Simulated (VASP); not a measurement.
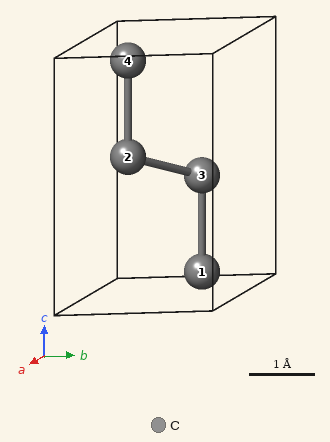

*The structure as given in the input (ball-and-stick view of the cell of the calculation, seen slightly off an axis; atoms are numbered from 1 in the order of the input).*

# Geometry relaxation, with input and output: C (part 1 of 2)

- system: C (P6₃/mmc, 4 atoms in the cell)
- method: Kohn-Sham DFT of a periodic cell, LDA, VASP PAW LDA potentials, recommended, no spin polarisation (VASP 6.6.1)

The structure derives from an entry of the Crystallography Open Database.

INCAR
```
PREC     = Accurate       # precision mode
ENCUT    = 600            # plane-wave cutoff, eV
EDIFF    = 1E-7           # SCF threshold, eV
ISMEAR   = 0              # smearing method
SIGMA    = 0.02           # smearing width, eV
LREAL    = F              # projectors in reciprocal space
LASPH    = T              # aspherical terms in the spheres
NELM     = 100            # most SCF steps
ALGO     = Normal         # electronic algorithm
ISIF     = 3              # what is computed and relaxed
LWAVE    = F              # write WAVECAR
LCHARG   = F              # write CHGCAR
GGA      = CA             # functional
IBRION   = 2              # ionic algorithm
NSW      = 100            # ionic steps
EDIFFG   = -0.005         # ionic threshold
```

KPOINTS
```
regular mesh
0
Gamma
  12 12 6
```

POSCAR
```
C
1.0
    2.4832568162      0.0000000000      0.0000000000
   -1.2416284081      2.1505634869      0.0000000000
    0.0000000000      0.0000000000      4.1362654862
C
4
Direct
    0.3333333333      0.6666666667      0.0628341873
    0.6666666667      0.3333333333      0.5628341873
    0.3333333333      0.6666666667      0.4371658127
    0.6666666667      0.3333333333      0.9371658127
```

Hardware: 1 thread of Intel Xeon (Sapphire Rapids), 64 GiB of memory available, shared host.

Command:
```bash
cat potpaw_LDA.64/C/POTCAR > POTCAR
mpirun -np 1 vasp_std > vasp.out
```

OSZICAR
```
N       E                     dE             d eps       ncg     rms          rms(c)
DAV:   1     0.355584533246E+02    0.35558E+02   -0.96405E+03  1832   0.146E+03
DAV:   2    -0.393624991814E+02   -0.74921E+02   -0.69034E+02  2564   0.233E+02
DAV:   3    -0.421069212676E+02   -0.27444E+01   -0.27215E+01  2364   0.424E+01
DAV:   4    -0.421344050456E+02   -0.27484E-01   -0.27447E-01  2276   0.460E+00
DAV:   5    -0.421348736198E+02   -0.46857E-03   -0.46846E-03  2352   0.544E-01    0.828E+00
DAV:   6    -0.408517244781E+02    0.12831E+01   -0.88606E-01  2040   0.748E+00    0.481E+00
DAV:   7    -0.404046166719E+02    0.44711E+00   -0.10057E+00  2060   0.807E+00    0.105E+00
DAV:   8    -0.404037091357E+02    0.90754E-03   -0.18402E-02  2324   0.123E+00    0.469E-02
DAV:   9    -0.404036909738E+02    0.18162E-04   -0.27189E-04  2200   0.149E-01    0.260E-02
DAV:  10    -0.404036966841E+02   -0.57103E-05   -0.11111E-05  2328   0.294E-02    0.505E-03
DAV:  11    -0.404036959052E+02    0.77886E-06   -0.18075E-06  2236   0.108E-02    0.626E-04
DAV:  12    -0.404036958669E+02    0.38363E-07   -0.49124E-08  1768   0.197E-03
   1 F= -.40403696E+02 E0= -.40403696E+02  d E =-.404037E+02
       N       E                     dE             d eps       ncg     rms          rms(c)
DAV:   1    -0.404037765358E+02   -0.80631E-04   -0.96341E-03  1964   0.100E+00    0.859E-02
DAV:   2    -0.404036610571E+02    0.11548E-03   -0.17358E-04  2280   0.118E-01    0.494E-02
DAV:   3    -0.404036138144E+02    0.47243E-04   -0.93100E-05  1988   0.767E-02    0.600E-03
DAV:   4    -0.404036136136E+02    0.20080E-06   -0.96998E-07  2320   0.961E-03    0.448E-03
DAV:   5    -0.404036133684E+02    0.24520E-06   -0.51995E-08  1368   0.287E-03    0.163E-04
DAV:   6    -0.404036133672E+02    0.11748E-08   -0.30710E-09  1192   0.676E-04
   2 F= -.40403613E+02 E0= -.40403613E+02  d E =0.824997E-04
       N       E                     dE             d eps       ncg     rms          rms(c)
DAV:   1    -0.404038495578E+02   -0.23619E-03   -0.31924E-03  1928   0.579E-01    0.494E-02
DAV:   2    -0.404038108960E+02    0.38662E-04   -0.57985E-05  2256   0.680E-02    0.284E-02
DAV:   3    -0.404037956874E+02    0.15209E-04   -0.30685E-05  1964   0.441E-02    0.346E-03
DAV:   4    -0.404037956513E+02    0.36136E-07   -0.31869E-07  2288   0.552E-03
   3 F= -.40403796E+02 E0= -.40403796E+02  d E =-.997845E-04
```

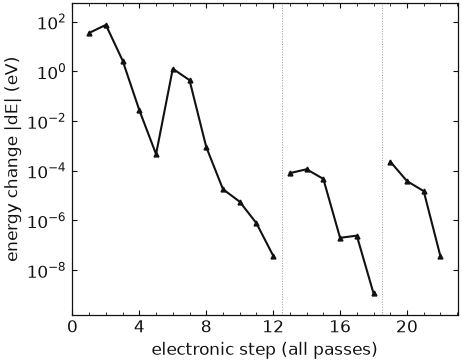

*Convergence of the self-consistent field: energy change |dE| against the electronic step. Each stretch between dotted lines is the SCF of one geometry step of a relaxation.*

The 3 ionic steps take 4 to 12 electronic steps each. The density is held fixed in the first few steps, and dE rises again when its update begins.

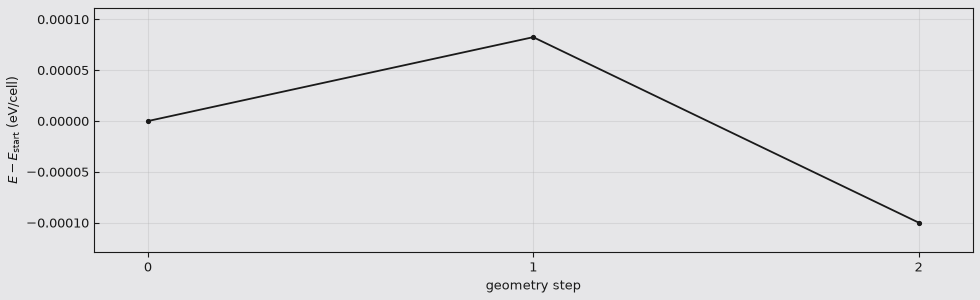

*Progress of the relaxation, step by step (steps are counted from 0).*

The energy falls by 0.1 meV per cell of the calculation in 2 geometry steps. Largest force component: 0.0035 eV/Å at the start, 0.0041 eV/Å at the end. No atom moves by more than 0.005 Å relative to the cell. Cell: a = b 2.483 → 2.485 Å (+0.1 %), c 4.136 → 4.139 Å (+0.1 %). Volume +0.2 %. The space group stays P6_3/mmc (No. 194). (Atoms are counted from 1 in the order of the input.)

Parts of OUTCAR
```
PREC = Accurate
   ENCUT = 600
   EDIFF = 1E-7
   ISMEAR = 0
   LREAL = F
   LASPH = T
   NELM = 100
   ISIF = 3
   GGA = CA
   IBRION = 2
   NSW = 100
   EDIFFG = -0.005

 ion  position               nearest neighbor table
   1  0.333  0.667  0.063-   4 1.53   4 1.53   4 1.53   3 1.55
   2  0.667  0.333  0.563-   3 1.53   3 1.53   3 1.53   4 1.55
   3  0.333  0.667  0.437-   2 1.53   2 1.53   2 1.53   1 1.55
   4  0.667  0.333  0.937-   1 1.53   1 1.53   1 1.53   2 1.55

  LATTYP: Found a hexagonal cell.
 ALAT       =     2.4832568162
 C/A-ratio  =     1.6656615857

  Lattice vectors:

 A1 = (   2.4832568162,   0.0000000000,   0.0000000000)
 A2 = (  -1.2416284081,   2.1505634869,   0.0000000000)
 A3 = (   0.0000000000,   0.0000000000,   4.1362654862)

Analysis of symmetry for initial positions (statically):
=====================================================================
 Subroutine PRICEL returns:
 Original cell was already a primitive cell.

 Routine SETGRP: Setting up the symmetry group for a
 hexagonal supercell.

 Subroutine GETGRP returns: Found 24 space group operations
 (whereof 12 operations were pure point group operations)
 out of a pool of 24 trial point group operations.

The static configuration has the point symmetry D_3d.
 The point group associated with its full space group is D_6h.

Analysis of symmetry for dynamics (positions and initial velocities):
=====================================================================
 Subroutine PRICEL returns:
 Original cell was already a primitive cell.

 Routine SETGRP: Setting up the symmetry group for a
 hexagonal supercell.

 Subroutine GETGRP returns: Found 24 space group operations
 (whereof 12 operations were pure point group operations)
 out of a pool of 24 trial point group operations.

The dynamic configuration has the point symmetry D_3d.
 The point group associated with its full space group is D_6h.

 Subroutine INISYM returns: Found 24 space group operations
 (whereof 12 operations are pure point group operations),
 and found     1 'primitive' translations

----------------------------------------------------------------------------------------

                                     Primitive cell

  volume of cell :      22.0893

  direct lattice vectors                    reciprocal lattice vectors
     2.483256816  0.000000000  0.000000000     0.402696972  0.232497205  0.000000000
    -1.241628408  2.150563487  0.000000000     0.000000000  0.464994410  0.000000000
     0.000000000  0.000000000  4.136265486     0.000000000  0.000000000  0.241763978

  length of vectors
     2.483256816  2.483256816  4.136265486     0.464994410  0.464994410  0.241763978

  position of ions in fractional coordinates (direct lattice)
     0.333333333  0.666666667  0.062834187
     0.666666667  0.333333333  0.562834187
     0.333333333  0.666666667  0.437165813
     0.666666667  0.333333333  0.937165813

  ion indices of the primitive-cell ions
   primitive index   ion index
                 1           1
                 2           2
                 3           3
                 4           4

----------------------------------------------------------------------------------------

 KPOINTS: regular mesh

Automatic generation of k-mesh.
 Grid dimensions read from file:
 generate k-points for:   12   12    6

 Generating k-lattice:

  Cartesian coordinates                     Fractional coordinates (reciprocal lattice)
     0.033558081  0.019374767  0.000000000     0.083333333  0.000000000  0.000000000
     0.000000000  0.038749534  0.000000000     0.000000000  0.083333333  0.000000000
     0.000000000  0.000000000  0.040293996     0.000000000  0.000000000  0.166666667

  Length of vectors
     0.038749534  0.038749534  0.040293996

  Shift w.r.t. Gamma in fractional coordinates (k-lattice)
     0.000000000  0.000000000  0.000000000

 Subroutine IBZKPT returns following result:
 ===========================================

 Found     76 irreducible k-points:

 Following reciprocal coordinates:
            Coordinates               Weight
  0.000000  0.000000  0.000000      1.000000
  0.083333  0.000000  0.000000      6.000000
  0.166667  0.000000  0.000000      6.000000
  0.250000  0.000000  0.000000      6.000000
  0.333333  0.000000  0.000000      6.000000
  0.416667  0.000000  0.000000      6.000000
  0.500000  0.000000  0.000000      3.000000
  0.083333  0.083333  0.000000      6.000000
  0.166667  0.083333  0.000000     12.000000
  0.250000  0.083333  0.000000     12.000000
  0.333333  0.083333  0.000000     12.000000
  0.416667  0.083333  0.000000     12.000000
  0.166667  0.166667  0.000000      6.000000
  0.250000  0.166667  0.000000     12.000000
  0.333333  0.166667  0.000000     12.000000
  0.416667  0.166667  0.000000      6.000000
  0.250000  0.250000  0.000000      6.000000
  0.333333  0.250000  0.000000     12.000000
  0.333333  0.333333  0.000000      2.000000
  0.000000  0.000000  0.166667      2.000000
  0.083333  0.000000  0.166667     12.000000
  0.166667  0.000000  0.166667     12.000000
  0.250000  0.000000  0.166667     12.000000
  0.333333  0.000000  0.166667     12.000000
 [... further k-points ...]
   k-points           NKPTS =     76   k-points in BZ     NKDIM =     76   number of bands    NBANDS=     12
   number of dos      NEDOS =    301   number of ions     NIONS =      4
   total plane-waves  NPLWV =  14400
   dimension x,y,z NGX =    20 NGY =   20 NGZ =   36
   dimension x,y,z NGXF=    40 NGYF=   40 NGZF=   72
   ions per type =               4
   NGX,Y,Z   is equivalent  to a cutoff of  13.39, 13.39, 14.47 a.u.
   NGXF,Y,Z  is equivalent  to a cutoff of  26.78, 26.78, 28.94 a.u.
 SYSTEM =  unknown system
   PREC   = accura    normal or accurate (medium, high low for compatibility)
   ISTART =      0    job   : 0-new  1-cont  2-samecut
   ICHARG =      2    charge: 1-file 2-atom 10-const
   ISPIN  =      1    spin polarized calculation?
   LNONCOLLINEAR =      F non collinear calculations
   LSORBIT =      F    spin-orbit coupling
   LASPH  =      T    aspherical Exc in radial PAW
   ENCUT  =  600.0 eV  44.10 Ry    6.64 a.u.   4.96  4.96  8.26*2*pi/ulx,y,z
   NELM   =    100;   NELMIN=  2; NELMDL= -5     # of ELM steps
   EDIFF  = 0.1E-06   stopping-criterion for ELM
   LREAL  =      F    real-space projection
   EDIFFG = -.5E-02   stopping-criterion for IOM
   NSW    =    100    number of steps for IOM
   IBRION =      2    ionic relax: 0-MD 1-quasi-New 2-CG
   NFREE  =      1    steps in history (QN), initial steepest desc. (CG)
   ISIF   =      3    stress and relaxation
   ISYM   =      2    0-nonsym 1-usesym 2-fastsym
   POTIM  = 0.5000    time-step for ionic-motion
   TEBEG  =    0.0;   TEEND  =   0.0 temperature during run
   PSTRESS=    0.0 pullay stress
   NELECT =      16.0000    total number of electrons
   NUPDOWN=      -1.0000    fix difference up-down
   EMIN   =  10.00;   EMAX   =-10.00  energy-range for DOS
   EFERMI =   0.00;   METHOD = LEGACY
   ISMEAR =     0;   SIGMA  =   0.02  broadening in eV -4-tet -1-fermi 0-gaus
   EFERMI_NEDOS =   21; number of points for ismear=-14 and -15
   IALGO  =     38    algorithm
   IMIX   =      4    mixing-type and parameters
     AMIX     =   0.40;   BMIX     =  1.00
     AMIX_MAG =   1.60;   BMIX_MAG =  1.00
  volume/ion in A,a.u.               =       5.52        37.27
  Fermi-wavevector in a.u.,A,eV,Ry     =   1.470237  2.778345 29.410316  2.161597
  Thomas-Fermi vector in A             =   2.585518
   LORBIT       =      0    0 simple, 1 ext, 2 COOP (PROOUT), +10 PAW based schemes
   GGA     = CA    functional components
   LHFCALC =     F    Hartree Fock is set to
   AEXX    =    0.0000 exact exchange contribution
   IVDW    =     0    specifies the selected vdW correction
   LEPSILON=     F    determine dielectric tensor
   LRPA    =     F    only Hartree local field effects (RPA)
 conjugate gradient relaxation of ions
 non-spin polarized calculation
 Gauss-broadening in eV      SIGMA  =   0.02
  energy-cutoff  :      600.00
  volume of cell :       22.09
 maximum number of plane-waves:       762
 NGX is ok and might be reduce to    20
   NGX =  9   NGY =  9   NGZ = 17

--------------------------------------- Ionic step        1  -------------------------------------------

 number of electron      15.9999999 magnetization
```

Timing: the LDA cell relaxation behind this (4 atoms in its input) took 21 s (wall time) on one MPI rank of Intel Xeon Platinum 8488C (Sapphire Rapids). The machine was shared with other jobs.
